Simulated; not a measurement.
## Ta2O5 (Pmmm): band gap by G0W0 on LDA

Wanted: the gap of Ta2O5 (Pmmm) with a many-body correction, and the time that it takes.

Calculated with an electronic-structure code; LDA, then G0W0 on it, plane waves, PAW.

**1. The structure**

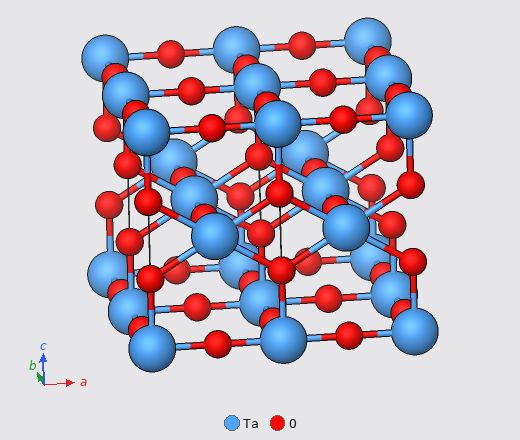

The starting structure, seen slightly off an axis (tantalum blue, oxygen red). 2×2×1 cells are drawn. Some periodic images of atoms are drawn too.

Geometry: measured cell, ions relaxed with LDA. The runs that relaxed it are not among those shown. Spin-orbit coupling is left out unless a step names it. The default PAW set here is soft_2. Its files were made with PBE.

**2. Bands along the symmetry lines**

Levels along a band path and on the mesh show where this functional puts the band edges.

This step: DFT, LDA, plane waves, PAW.

input.yaml

```yaml
crystal:
  lattice:
    - [3.677, 0.0, 0.0]
    - [0.0, 3.897, 0.0]
    - [0.0, 0.0, 6.217]
  atoms:
    - { symbol: Ta, position: [0.5, 0.0, 0.5] }
    - { symbol: Ta, position: [0.0, 0.0, 0.0] }
    - { symbol: O, position: [0.0, 0.0, 0.3219194705] }
    - { symbol: O, position: [0.0, 0.0, 0.6780805295] }
    - { symbol: O, position: [0.5, 0.5, 0.5] }
    - { symbol: O, position: [0.5, 0.0, 0.0] }
    - { symbol: O, position: [0.0, 0.5, 0.0] }
kpoints:
  mp_grid: { grid: [6, 6, 4] }
  band_path:
    path:
      - [[0.0, 0.0, 0.0], [0.5, 0.0, 0.0], [0.5, 0.5, 0.0], [0.0, 0.5, 0.0], [0.0, 0.0, 0.0], [0.0, 0.0, 0.5], [0.5, 0.0, 0.5], [0.5, 0.5, 0.5], [0.0, 0.5, 0.5], [0.0, 0.0, 0.5]]
      - [[0.5, 0.0, 0.0], [0.5, 0.0, 0.5]]
      - [[0.0, 0.5, 0.0], [0.0, 0.5, 0.5]]
      - [[0.5, 0.5, 0.0], [0.5, 0.5, 0.5]]
    npoints: 10
hamiltonian:
  xc: lda
scf:
  occupations: { method: fermi_dirac, width: 0.02 }
  n_extra_bands: 6
output:
  eigenvalues: true
  write_density: true
  write_potential: true
  elf: true
  volumetric_format: npy
```

Started as:

```sh
$ dft run input.yaml --threads 3 --pin off --max-ram 92160MiB --backend cuda --events-out ev --progress --plain --runs-dir out --devices 1 --max-vram 13GiB  # rebuilt from the run's record
```

Numbers of over 12 decimals in the logs are rounded to 6 here.

What it wrote:

```text
scf.n_extra_bands = 6 over 28 filled bands (N_el = 56.0): the run solves 34 bands
GPUs: using 1 of 1 available (devices: 1).
Engine: dft, x86_64-unknown-linux-gnu
Pseudopotentials: kind: paw
Pseudopotential: Ta, paw, valence charge 13, recommended cutoff 420 eV (normal), Ta.paw
Pseudopotential: O, paw, valence charge 6, recommended cutoff 420 eV (normal), O.paw
Functional definition: SPW92
  exchange = slater_x
  correlation = pw_c
device memory: the entry about to start is reckoned to put 2.5 GiB on a device that reports 35.7 GiB free (of which the cap on the GPU budget leaves the run 13.0 GiB)
GPU FFT provider: cuFFT
GPU libraries: cuBLAS 13.8.2, cuFFT 12.4.0, cuSOLVER 12.3.4
Crystal: 7 atoms, lattice volume = 89.085 Å³
Basis set: ecut = 420 eV, 1749 PW (Γ)
Bands: 34, of which v1, the nominal top of the filled ones, is band 28 counted from 1 (27 counted from 0)
Symmetry: 8 space group operations
Space group: Pmmm (ITA 47), of the structure as read, at distance tolerance 4.5e-5 Å
k-points: 48 of 144
Non-local potential: Ta, projectors of the file, l = 0: 3, l = 1: 2, l = 2: 2, l = 3: 1
Non-local potential: O, projectors of the file, l = 0: 2, l = 1: 2, l = 2: 1
PAW form: soft (Blöchl's): semilocal exchange-correlation on the pseudo side does not see the compensation charge
PAW frozen core: Ta, regenerated for the run's functional, and the local potential with it (the file was generated under x = pbe(κ = 0.804, μ = 0.219515), c = pbe(β = 0.066725))
PAW frozen core: O, regenerated for the run's functional, and the local potential with it (the file was generated under x = pbe(κ = 0.804, μ = 0.219515), c = pbe(β = 0.066725))
PAW one-centre angular grid: Ta, 590 points (default); XC on 64 Gauss nodes
PAW one-centre angular grid: O, 110 points (default); XC on 64 Gauss nodes
Initial density: superposition of atomic densities (neutral atoms: chi_scale 0, normalization atom), corrected by the library's trained network
Initial wavefunctions: pseudopotential atomic-orbital guess
GPU buffer pool allocated for 30375 grid points (all kernels)
GPU transforms: local potential and band sums: pruned to the plane-wave sphere, on 25×27×45
Functional: x = slater, c = lda
SCF iter   1: F=—  HF=-22146.648246 eV  |F-HF|=—  |Δ(HF+E_count)|=         —  Δρ=1.80e-2  dr2=2.50e-1  ethr=1.77e-3  ⟨swp⟩=6.1  Hψ=6970  notcnv=0
preconditioner: auto → Resta (q_TF=auto, 2.525 Å⁻¹)  ε∞=7.0  [insulator: Δε(μ)=0.160 eV  Ē_g=10.168 eV  σ=0.020 eV  W_gap=0.96  n_scr=20 (ndim 8)  ℏωp=24.9 eV  f_vac=0.093  D(μ)=0.06/eV (n_scr^D=0)  ε∞_Penn≈7.0]
SCF iter   2: F=—  HF=-22146.595988 eV  |F-HF|=—  |Δ(HF+E_count)|=   5.23e-2  Δρ=6.33e-3  dr2=2.87e-2  ethr=4.47e-4  ⟨swp⟩=2.0  Hψ=3060  notcnv=0
SCF iter   3: F=—  HF=-22146.590578 eV  |F-HF|=—  |Δ(HF+E_count)|=   5.41e-3  Δρ=2.97e-3  dr2=7.04e-3  ethr=5.12e-5  ⟨swp⟩=2.0  Hψ=2667  notcnv=0
SCF iter   4: F=—  HF=-22146.588946 eV  |F-HF|=—  |Δ(HF+E_count)|=   1.63e-3  Δρ=1.35e-3  dr2=1.45e-3  ethr=1.26e-5  ⟨swp⟩=2.0  Hψ=2543  notcnv=0
SCF iter   5: F=—  HF=-22146.588614 eV  |F-HF|=—  |Δ(HF+E_count)|=   3.31e-4  Δρ=3.15e-4  dr2=1.23e-4  ethr=2.58e-6  ⟨swp⟩=2.0  Hψ=2566  notcnv=0
SCF iter   6: F=—  HF=-22146.588495 eV  |F-HF|=—  |Δ(HF+E_count)|=   1.19e-4  Δρ=1.48e-4  dr2=2.28e-5  ethr=2.20e-7  ⟨swp⟩=2.2  Hψ=2515  notcnv=0
SCF iter   7: F=—  HF=-22146.588650 eV  |F-HF|=—  |Δ(HF+E_count)|=   1.54e-4  Δρ=8.70e-5  dr2=6.61e-6  ethr=4.07e-8  ⟨swp⟩=2.0  Hψ=2499  notcnv=0
SCF iter   8: F=—  HF=-22146.588649 eV  |F-HF|=—  |Δ(HF+E_count)|=   8.26e-7  Δρ=1.63e-5  dr2=1.98e-7  ethr=1.18e-8  ⟨swp⟩=2.0  Hψ=2451  notcnv=0
SCF iter   9: F=-22146.588649 eV  HF=-22146.588649 eV  |F-HF|=1.50e-8  |Δ(HF+E_count)|=   4.74e-8  Δρ=6.34e-6  dr2=3.24e-8  ethr=1.79e-10  ⟨swp⟩=2.3  Hψ=3635  notcnv=0
SCF 1 converged in 9 iterations: F = -22146.588649 eV  dr2 = 3.24e-8
  greatest PAW one-centre occupation: 1.000 electrons in one spin orbital (limit 2), on the Ta atom at site 1 (counted from 0), in its partial waves of l = 0
device memory: the entry about to start is reckoned to put 1.5 GiB on a device that reports 52.2 GiB free (of which the cap on the GPU budget leaves the run 13.0 GiB)
NSCF: frozen V_eff on 124 k-points
SCF converged after 9 iterations
Free energy (F): -22146.588649 eV
Harris-Foulkes:  -22146.588649 eV  (|F-HF|=1.50e-8)
Internal energy: -22146.588610 eV  (E = F + TS)
E sigma→0 (E₀):  -22146.588629 eV
Entropy (-TS):   -0.000039 eV (-0.006 meV/atom)
Fermi energy:    8.923615 eV
--- Per-component energies (eV) ---
  E_band       = -493.102940
  E_kinetic    = 1595.193738
  E_local      = -3745.572595  (includes V_loc(G=0)·N_el)
  E_nonlocal   = 289.377424
  E_hartree    = 1328.290453
  E_xc         = -791.373048
  E_vxc        = -868.018597  (∫ρ·V_xc dr)
  E_paw        = -17034.072109  (= ΣΔE_a)
  E_vpaw       = -420.680484  (= ΣTr[D̂ρ^β])
  E_aug_tail   = 0.012844  (compensation charges beyond the density's cutoff)
  E_ewald      = -3789.447729
  E_core_change = 1.002413  (= ΣΔE_core)
  E_smearing   = -0.000039  (= −TS)
  E_closure    = 0.000000  (closes the sum)
  Σ components = -22146.588649   (vs F -22146.588649, Δ=0.00e0)
--- Band table (eV; the first three rows and the last of 48) ---
  k-point 0: bands = [... 24 lower, 7.2794, 7.9547, 7.9564, 8.1483, 9.1258, 9.5727, 9.9893, 10.8942, ... 2 higher]
  k-point 1: bands = [... 24 lower, 6.8009, 7.6134, 7.9429, 8.1462, 9.5821, 9.5830, 10.1340, 11.0456, ... 2 higher]
  k-point 2: bands = [... 24 lower, 6.7488, 7.5007, 7.9306, 8.1438, 9.5916, 10.0405, 10.3043, 11.0303, ... 2 higher]
  k-point 47: bands = [... 24 lower, 5.6129, 6.3317, 7.9131, 8.8040, 9.6737, 12.0943, 12.1996, 13.0244, ... 2 higher]
```

Run time: 11 s. Hardware: 1 × NVIDIA H100 80GB HBM3 (shared by 6 runs) with 3 threads of AMD EPYC 7R13 (Zen 3), shared host; peak memory 0.93 GiB.

Numbers from this step:

```yaml
filled_bands: 28
gap: 0.2228 eV
valence_top_at: k = (0.500, 0.500, 0.350)
conduction_bottom_at: X
least_direct_gap: 0.3023 eV
```

Over mesh and path the gap is 0.223 eV, from k = (0.500, 0.500, 0.350) to k = (0.500, 0.000, 0.000). The least direct gap found is 0.302 eV, at k = (0.500, 0.500, 0.000).

Electronic bands along the path, in eV, zero at the top of the highest nominally filled band:

```
    point  band 25  band 26  band 27  band 28  band 29  band 30  band 31  band 32
        Γ    -1.52    -0.85    -0.85    -0.66     0.32     0.77     1.19     2.09
        X    -2.12    -1.59    -1.24    -1.15     0.22     0.25     2.47     3.44
        S    -2.15    -1.63    -0.84     0.00     0.30     3.35     3.47     4.32
        Y    -2.53    -1.74    -1.22    -0.77     0.56     2.15     3.73     3.79
        Γ    -1.52    -0.85    -0.85    -0.66     0.32     0.77     1.19     2.09
        Z    -2.06    -1.30    -0.87    -0.66     0.79     1.24     1.50     2.23
        U    -2.34    -1.47    -1.17    -1.07     0.30     0.79     1.46     3.21
        R    -3.19    -2.47    -0.89     0.00     0.87     3.29     3.40     4.22
        T    -2.54    -1.79    -1.70    -1.41     1.42     2.85     3.73     3.81
        Z    -2.06    -1.30    -0.87    -0.66     0.79     1.24     1.50     2.23
jump to X    -2.12    -1.59    -1.24    -1.15     0.22     0.25     2.47     3.44
        U    -2.34    -1.47    -1.17    -1.07     0.30     0.79     1.46     3.21
jump to Y    -2.53    -1.74    -1.22    -0.77     0.56     2.15     3.73     3.79
        T    -2.54    -1.79    -1.70    -1.41     1.42     2.85     3.73     3.81
jump to S    -2.15    -1.63    -0.84     0.00     0.30     3.35     3.47     4.32
        R    -3.19    -2.47    -0.89     0.00     0.87     3.29     3.40     4.22
```

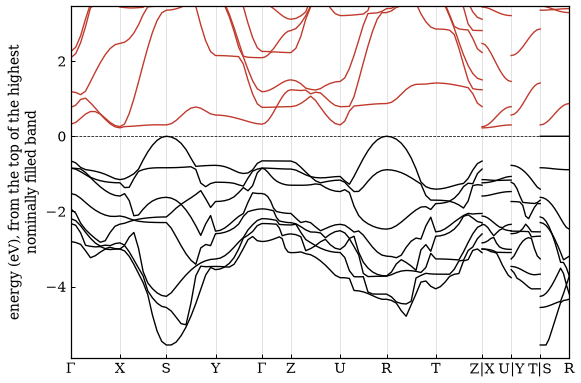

Electronic bands along the path; lines of filled and empty bands in two colours.

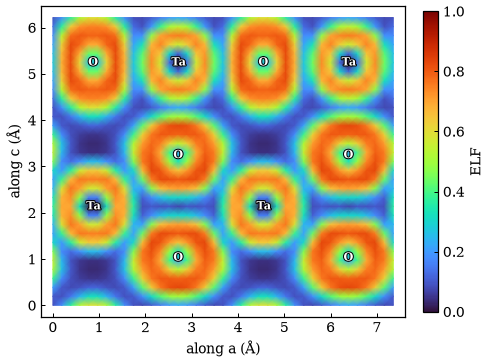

ELF in the ac plane at fractional y = 0.000, with atoms of Ta and O within 0.2 Å of it. It is the smooth field of the valence electrons, not physical close to the nuclei. The map starts off the cell's origin, so that atoms lie inside it.

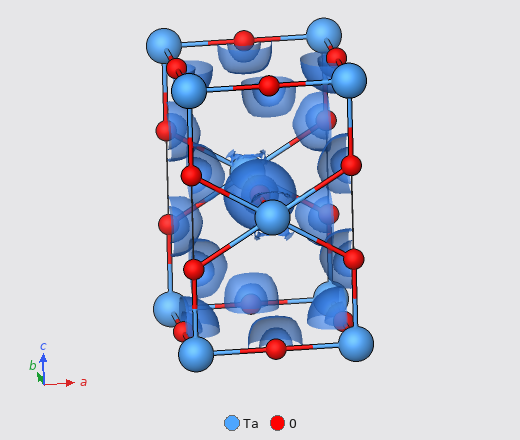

Surface of ELF = 0.76.

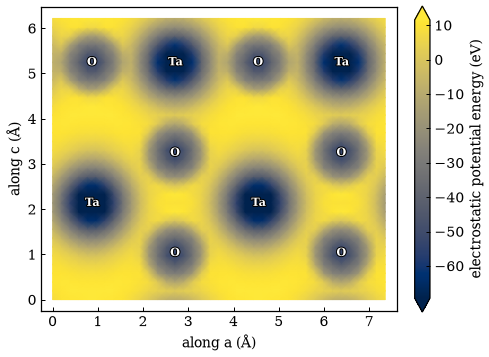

Electrostatic potential energy in the ac plane at fractional y = 0.000, with atoms of Ta and O within 0.2 Å of it. With pseudopotentials it is smooth inside the atoms' cores, unlike the true potential. The map starts off the cell's origin, so that atoms lie inside it.

(Part 1 of 3 ends here.)

[Paths, hosts, dates, memory and timing lines, banners, echoed tables and standing remarks are left out of the program output.]

[Logs are printed without paths, hosts, clocks, repeated set-up lines and the standing remarks that a program may print on its own settings, such as how far it seeks lower states.]

[Runs of the session that timed out or met a known fault of the program may be left out.]

[Cells called generated may have been cut or substituted from an entry of the Crystallography Open Database or the Materials Project.]

[Hosts, paths, dates, database ids (printed as entryN), source tags and the programs' standing remarks are cut or masked in the printed files.]

[Where an RPA ε∞ is given, it is that of the G0W0 mesh and is not shown converged in it. Names of k-points follow the symmetry that the program found, which can be lower than the space group named. Band edges on a path are those of the sampled points; other points can move an edge, and change direct to indirect where valleys lie close.]

[Hybrid gaps are those of their k-mesh and are not shown converged in it.]
